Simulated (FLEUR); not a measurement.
# NdClO: parallel and opposed starts, part 3 of 3

Does NdClO prefer parallel or opposed moments?

FLEUR MaX-R8.1; PBE with U = 6.7 eV, J = 0.7 eV on Nd f; all-electron FLAPW, Dirac cores, scalar-relativistic bands.

So far, largest spin moment in the muffin-tin sphere (μB): step 2 (start 1: ferro ++) 3; step 3 (run 2 (antiferro +-)) 3.00.

### Step 5. Spin–orbit coupling, moments along [001]

Level of this step: PBE with U = 6.7 eV, J = 0.7 eV on Nd f; all-electron FLAPW, Dirac cores, scalar-relativistic bands with spin-orbit coupling (FLEUR).

Spin–orbit coupling ties the spins to the lattice and lets orbital moments form.

A new self-consistent run of the start antiferro +-, with the moments along z. Here n_mmp_mat seeds f states of whole m by Hund's three rules.

inp.xml reads:

```
<?xml version="1.0" encoding="UTF-8" standalone="no"?>
<fleurInput fleurInputVersion="0.39">
   <comment>
      NdClO
   </comment>
   <calculationSetup>
      <cutoffs Kmax="3.85" Gmax="11.6" GmaxXC="11.6" numbands="174"/>
      <scfLoop itmax="130" minDistance="0.0001" maxIterBroyd="15" imix="Anderson" alpha="0.05" precondParam="0.0" spinf="2.0" sdNocoIR="T"/>
      <coreElectrons ctail="T" frcor="F" kcrel="0" coretail_lmax="0"/>
      <xcFunctional name="pbe" relativisticCorrections="F"/>
      <magnetism jspins="2"/>
      <soc l_soc="T" theta="0.0" phi="0.0" spav="F"/>
      <expertModes spex="0" secvar="F"/>
      <geometryOptimization l_f="F" forcealpha="1.0" forcemix="BFGS" epsdisp="0.00001" epsforce="0.00001"/>
      <ldaU l_linMix="F" mixParam="0.05" spinf="1.0"/>
   </calculationSetup>
   <cell>
      <bzIntegration valenceElectrons="54.0" mode="hist" fermiSmearingEnergy="0.00293995">
         <kPointListSelection listName="default-1"/>
         <xi:include xmlns:xi="http://www.w3.org/2001/XInclude" href="kpts.xml"> </xi:include>
      </bzIntegration>
      <xi:include xmlns:xi="http://www.w3.org/2001/XInclude" href="sym.xml"> </xi:include>
      <bulkLattice scale="1.0">
         <bravaisMatrix>
            <row-1>    7.5929195686427988     0.0000000000000000     0.0000000000000000</row-1>
            <row-2>    0.0000000000000000     7.5929195686427988     0.0000000000000000</row-2>
            <row-3>    0.0000000000000000     0.0000000000000000    12.8161225770371985</row-3>
         </bravaisMatrix>
      </bulkLattice>
   </cell>
   <atomSpecies>
      <species name="Neodymium 3.001" element="Nd" atomicNumber="60">
         <mtSphere radius="2.77" gridPoints="915" logIncrement="0.014"/>
         <atomicCutoffs lmax="10" lnonsphr="8"/>
         <electronConfig flipSpins="F">
            <coreConfig>(1s1/2) (2s1/2) (2p1/2) (2p3/2) (3s1/2) (3p1/2) (3p3/2) (4s1/2) (3d3/2) (3d5/2) (4p1/2) (4p3/2) (4d3/2) (4d5/2)</coreConfig>
            <valenceConfig>(5s1/2) (5p1/2) (5p3/2) (6s1/2) (4f5/2) (4f7/2)</valenceConfig>
            <stateOccupation state="(4f5/2)" spinUp="1.2147857142857" spinDown="0.4995"/>
            <stateOccupation state="(4f7/2)" spinUp="2.2857142857143" spinDown="0.0"/>
         </electronConfig>
         <energyParameters s="6" p="6" d="5" f="4"/>
         <ldaU l="3" U="6.7" J="0.7" l_amf="F"/>
         <lo type="SCLO" l="0" n="5" eDeriv="0"/>
         <lo type="SCLO" l="1" n="5" eDeriv="0"/>
      </species>
      <species name="Neodymium -3.001" element="Nd" atomicNumber="60">
         <mtSphere radius="2.77" gridPoints="915" logIncrement="0.014"/>
         <atomicCutoffs lmax="10" lnonsphr="8"/>
         <electronConfig flipSpins="F">
            <coreConfig>(1s1/2) (2s1/2) (2p1/2) (2p3/2) (3s1/2) (3p1/2) (3p3/2) (4s1/2) (3d3/2) (3d5/2) (4p1/2) (4p3/2) (4d3/2) (4d5/2)</coreConfig>
            <valenceConfig>(5s1/2) (5p1/2) (5p3/2) (6s1/2) (4f5/2) (4f7/2)</valenceConfig>
            <stateOccupation state="(4f5/2)" spinUp="0.4995" spinDown="1.2147857142857"/>
            <stateOccupation state="(4f7/2)" spinUp="0.0" spinDown="2.2857142857143"/>
         </electronConfig>
         <energyParameters s="6" p="6" d="5" f="4"/>
         <ldaU l="3" U="6.7" J="0.7" l_amf="F"/>
         <lo type="SCLO" l="0" n="5" eDeriv="0"/>
         <lo type="SCLO" l="1" n="5" eDeriv="0"/>
      </species>
      <species name="Chlorine (Cl)" element="Cl" atomicNumber="17">
         <mtSphere radius="2.8" gridPoints="925" logIncrement="0.013"/>
         <atomicCutoffs lmax="10" lnonsphr="8"/>
         <electronConfig flipSpins="F">
            <coreConfig>(1s1/2) (2s1/2) (2p1/2) (2p3/2)</coreConfig>
            <valenceConfig>(3s1/2) (3p1/2) (3p3/2)</valenceConfig>
            <stateOccupation state="(3p1/2)" spinUp="0.833333" spinDown="0.833333"/>
            <stateOccupation state="(3p3/2)" spinUp="1.666667" spinDown="1.666667"/>
         </electronConfig>
         <energyParameters s="3" p="3" d="3" f="4"/>
      </species>
      <species name="Oxygen (O)" element="O" atomicNumber="8">
         <mtSphere radius="1.56" gridPoints="517" logIncrement="0.021"/>
         <atomicCutoffs lmax="6" lnonsphr="4"/>
         <electronConfig flipSpins="F">
            <coreConfig>(1s1/2)</coreConfig>
            <valenceConfig>(2s1/2) (2p1/2) (2p3/2)</valenceConfig>
            <stateOccupation state="(2p1/2)" spinUp="0.666667" spinDown="0.666667"/>
            <stateOccupation state="(2p3/2)" spinUp="1.333333" spinDown="1.333333"/>
         </electronConfig>
         <energyParameters s="2" p="2" d="3" f="4"/>
      </species>
   </atomSpecies>
   <atomGroups>
      <atomGroup species="Neodymium 3.001">
         <relPos label="                   1">.0000000000 1.000/2.000 .1800000000</relPos>
         <force calculate="T" relaxXYZ="TTT"/>
      </atomGroup>
      <atomGroup species="Neodymium -3.001">
         <relPos label="                   2">1.000/2.000 .0000000000 -.1800000000</relPos>
         <force calculate="T" relaxXYZ="TTT"/>
      </atomGroup>
      <atomGroup species="Chlorine (Cl)">
         <relPos label="                   3">.0000000000 1.000/2.000 -9.000/25.000</relPos>
         <force calculate="T" relaxXYZ="TTT"/>
      </atomGroup>
      <atomGroup species="Chlorine (Cl)">
         <relPos label="                   4">1.000/2.000 .0000000000 9.000/25.000</relPos>
         <force calculate="T" relaxXYZ="TTT"/>
      </atomGroup>
      <atomGroup species="Oxygen (O)">
         <relPos label="                   5">.0000000000 .0000000000 .0000000000</relPos>
         <relPos label="                   6">1.000/2.000 1.000/2.000 .0000000000</relPos>
         <force calculate="T" relaxXYZ="TTT"/>
      </atomGroup>
   </atomGroups>
   <output dos="F" band="F" slice="F">
      <bandDOS minEnergy="-.5*Htr" maxEnergy="0.5*Htr" sigma="0.015" storeEVData="T"/>
      <plotting iplot="0" polar="F">
         <plot TwoD="T" vec1="  1.0  0.0  0.0" vec2="  0.0  1.0  0.0" vec3="  0.0  0.0  1.0" zero="  0.0  0.0  0.0" file="plot"/>
      </plotting>
      <moessbauerParams electricFieldGradient="F" isomerShift="F" coreHyperfine="F" valenceHyperfine="F"/>
   </output>
</fleurInput>
```

crystal.txt reads:

```
NdClO
&input film=F cartesian=F /
4.01800000000  0.00000000000  0.00000000000
0.00000000000  4.01800000000  0.00000000000
0.00000000000  0.00000000000  6.78200000000
1.8897261246
1.0 1.0 1.0

6
60 0.00000000000  0.50000000000  0.18000000000 : 3.001
60 0.50000000000  0.00000000000  0.82000000000 : -3.001
17 0.00000000000  0.50000000000  0.64000000000
17 0.50000000000  0.00000000000  0.36000000000
8 0.00000000000  0.00000000000  0.00000000000
8 0.50000000000  0.50000000000  0.00000000000

&soc 0.0000000 0.0000000 /
&kpt div1=6 div2=6 div3=6 gamma=T /
```

Run with:

```console
$ OMP_NUM_THREADS=1 inpgen -f crystal.txt > inpgen.log  # inp.xml is then edited as shown
$ OMP_NUM_THREADS=1 mpirun -n 4 fleur_MPI > fleur.log
```

The program printed:

```text
[banner, memory and clock lines left out]
Welcome to FLEUR        (www.flapw.de)
      MaX-Release 8.1          (www.max-centre.eu)

 ========== k-point set info ==========
 Selected k-point list: default-1
 k-point list type: mesh
 0 x 0 x 0
 Number of k points: 68

 [... set-up left out ...]
 Iteration:     1   Distance:      27.43968688 me/bohr^3
 Iteration:     2   Distance:      23.48646295 me/bohr^3
 Iteration:     3   Distance:      11.55146771 me/bohr^3
 Iteration:     4   Distance:      10.41058165 me/bohr^3
 Iteration:     5   Distance:       4.25044054 me/bohr^3
 Iteration:     6   Distance:       3.54460524 me/bohr^3
 Iteration:     7   Distance:       1.19212359 me/bohr^3
 Iteration:     8   Distance:       0.90156062 me/bohr^3
 Iteration:     9   Distance:       0.17690386 me/bohr^3
 Iteration:    10   Distance:       0.13315289 me/bohr^3
[... 24 iterations left out ...]
 Iteration:    35   Distance:       0.00028254 me/bohr^3
 Iteration:    36   Distance:       0.00019783 me/bohr^3
 Iteration:    37   Distance:       0.00015395 me/bohr^3
 Iteration:    38   Distance:       0.00012947 me/bohr^3
 Iteration:    39   Distance:       0.00014367 me/bohr^3
 Iteration:    40   Distance:       0.00014345 me/bohr^3
 Iteration:    41   Distance:       0.00011660 me/bohr^3
 Iteration:    42   Distance:       0.00011577 me/bohr^3
 Iteration:    43   Distance:       0.00010163 me/bohr^3
 Iteration:    44   Distance:       0.00009083 me/bohr^3

 ********************************************************************
 Run finished successfully
 Stop message:
   all done
 ********************************************************************

--- out.xml (last complete iteration) ---
<iteration numberForCurrentRun="   44" overallNumber="   44">
         [... left out ...]
         <bandgap value="3.4773100167" units="eV"/>
         <sumValenceSingleParticleEnergies value="-5.2616898610" units="Htr"/>
         <FermiEnergy value="0.2535265309" units="Htr"/>
         [... left out ...]
         <magneticMomentsInMTSpheres units="muBohr">
            <globalMagMoment atomType="1" vec="0.00000   0.00000   3.00182"/>
            <globalMagMoment atomType="2" vec="0.00000   0.00000  -3.00182"/>
            <globalMagMoment atomType="3" vec="0.00000   0.00000   0.00196"/>
            <globalMagMoment atomType="4" vec="0.00000   0.00000  -0.00196"/>
            <globalMagMoment atomType="5" vec="0.00000   0.00000   0.00000"/>
         </magneticMomentsInMTSpheres>
         <orbitalMomentsInMTSpheres units="muBohr">
            <globalMagMoment atomType="1" vec="0.00000   0.00000  -5.88465"/>
            <globalMagMoment atomType="2" vec="0.00000   0.00000   5.88465"/>
            <globalMagMoment atomType="3" vec="0.00000   0.00000  -0.00598"/>
            <globalMagMoment atomType="4" vec="0.00000   0.00000   0.00598"/>
            <globalMagMoment atomType="5" vec="0.00000   0.00000   0.00000"/>
         </orbitalMomentsInMTSpheres>
         [... left out ...]
         <totalEnergy value="   -20334.1440901762" units="Htr">
            <sumOfEigenvalues value="   -12468.0937448572">
               <coreElectrons value="-12462.8320549962"/>
               <valenceElectrons value="-5.2616898610"/>
            </sumOfEigenvalues>
         [... left out ...]
            <freeEnergy value="-20334.1440901762"/>
            <extrapolationTo0K value="-20334.1440901762"/>
         </totalEnergy>
         [... left out ...]
         <ldaUDensityMatrixConvergence>
            <distance spin="1" distance="0.000004"/>
            <distance spin="2" distance="0.000004"/>
         </ldaUDensityMatrixConvergence>
         <densityConvergence units="me/bohr^3">
            <chargeDensity spin="1" distance="0.0000617036"/>
            <chargeDensity spin="2" distance="0.0000624969"/>
            <overallChargeDensity distance="0.0000908264"/>
            <spinDensity distance="0.0000847170"/>
         </densityConvergence>
      </iteration>
```

The job ended after 15 min (4 MPI ranks of AMD EPYC 9R45, shared host; peak memory 1.1 GiB).

Spin moment in the muffin-tin sphere by atom:

```
atom  spin moment in the muffin-tin sphere (μB)
 Nd1                                       3.00
 Nd2                                      -3.00
 Cl3                                       0.00
 Cl4                                       0.00
  O5                                       0.00
  O6                                       0.00
```

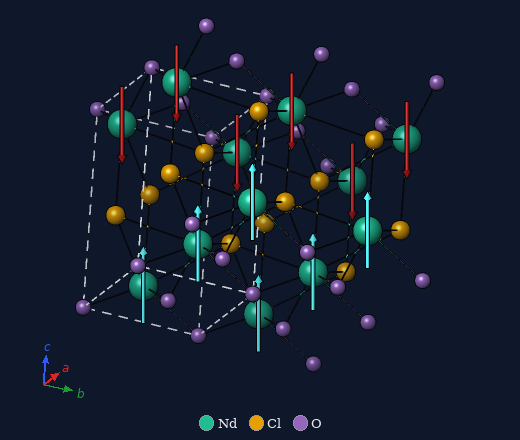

Spin moment in the muffin-tin sphere as arrows, the longest 3.00 μB. Up and down stand for the sign. Arrows give size and sign along the axis of quantisation, drawn up and down the page. The two directions have two colours. 2×2×1 cells are drawn. Some periodic images of atoms are drawn too.

Numbers from this step:

| Property | Result |
| --- | --- |
| free energy | -553320.2488 eV |
| program's band gap on this mesh (in a metal only a level spacing) | 3.477 eV |
| magnetization | 0 μB |
| final state | antiferromagnetic |
| orbital moment along the spin | -5.885 μB |

Orbital moment in the sphere, along the spin axis by atom:

```
atom  orbital moment in the sphere, along the spin axis (μB)
 Nd1                                                   -5.88
 Nd2                                                    5.88
 Cl3                                                   -0.01
 Cl4                                                    0.01
  O5                                                    0.00
  O6                                                    0.00
```

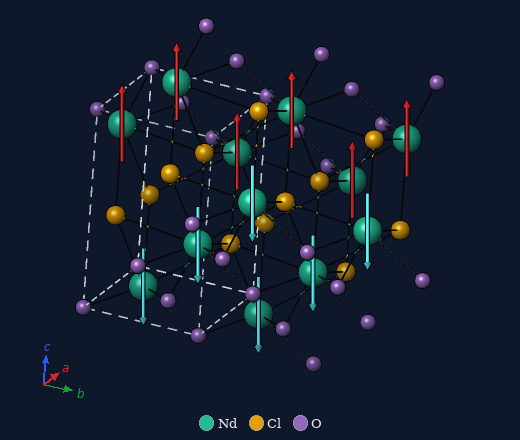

Orbital moment in the sphere, along the spin axis as arrows, the longest 5.88 μB. Up and down stand for the sign. Arrows give size and sign along the axis of quantisation, drawn up and down the page. The two directions have two colours. 2×2×1 cells are drawn. Some periodic images of atoms are drawn too.

### Step 6. Outcome

| Property | Result |
| --- | --- |
| lowest state found | antiferromagnetic (typed antiferro +-) |
| largest site spin moment | 3.00 μB |
| next finished state | ferromagnetic, 0.409 meV a seeded atom higher |
| orbital moment on the atom of largest spin, along its spin (spin–orbit run) | -5.88 μB |
| spin plus orbital moment | Nd 2.88 μB |

**Reading.** The lowest state found is antiferromagnetic, reached from the start antiferro +-, with moments up to 3.00 μB. The two lowest states lie so close that the mesh, the functional or spin–orbit coupling could swap them. The orbital moment is antiparallel to the spin, as Hund's third rule has it for a shell under half filled. The f shell was seeded by Hund's rules, so the run need not end in the lowest state; crystal-field states that mix several m can carry less. Only 2 starts were tried; other patterns of signs, canted and longer-period orders were not. Open f shells have many stationary orbital fillings, so the state need not be the lowest, and spin-only moments miss the orbital part.

[Logs and program files are shortened in this print: banners, set-up blocks, solver, clock and traceback lines can be left out without a mark of their own.]

[Logs are printed without paths, hosts, clocks, repeated set-up lines and the standing remarks that a program may print on its own settings, such as how far it seeks lower states.]

[Hosts, paths, dates, database ids (printed as entryN), source tags and the programs' standing remarks are cut or masked in the printed files.]

[Where a cell is said to come from a database of computed structures, the database is the Materials Project.]
